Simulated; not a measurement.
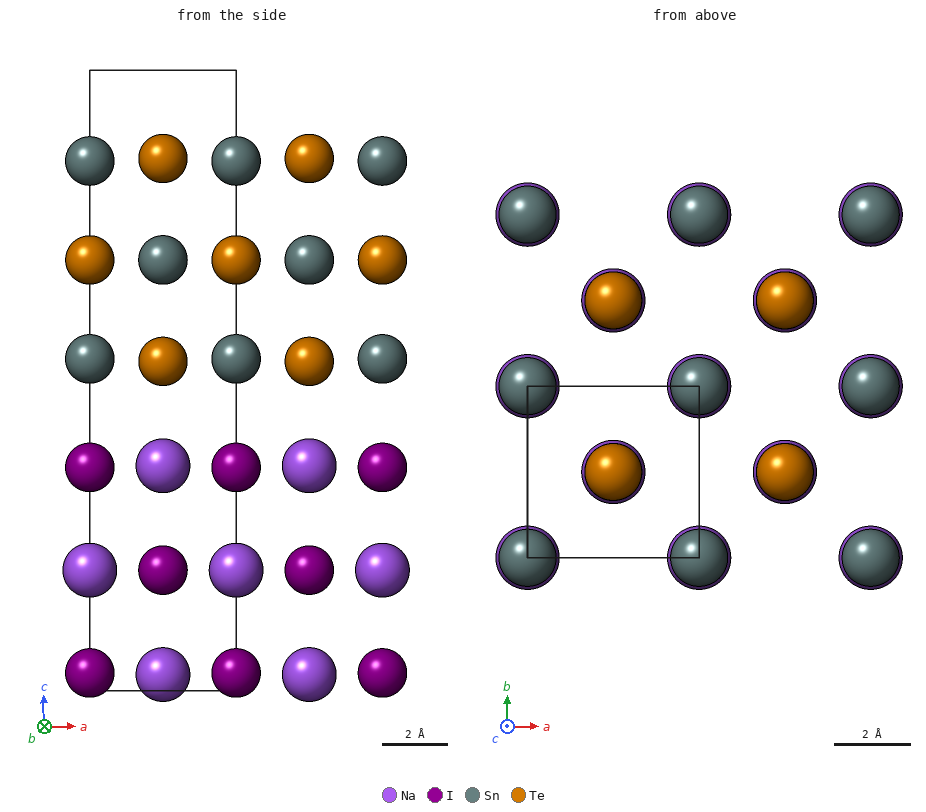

A spheres-only picture of a periodic stack of two materials, seen from the side and from above; the box is the simulation cell in a reduced setting, and 2×2 cells are drawn in the plane (a layer on the cell's face shows at both ends).

> Describe the two parts of the stack.

NaI (1 0 0) (Fm-3m, 6 atoms) and SnTe (1 0 0) (Fm-3m, 6 atoms).

> Give the in-plane cell and the period of the stack.

The in-plane vectors are 4.53 and 4.53 Å long, those of NaI, to which SnTe is strained; the stack repeats after 19.2 Å.

The atoms and the stacking vector were relaxed with DFT PBEsol, scalar-relativistic, plane waves, PAW, the in-plane cell held. The two parents, named as they started, are listed structures, not always the stable forms, and thin layers can change their stacking on relaxation.

Timing: the PBEsol cell relaxation behind this (12 atoms in its input) took 8.1 min of wall time on one thread (processor not recorded). The program was a development build.
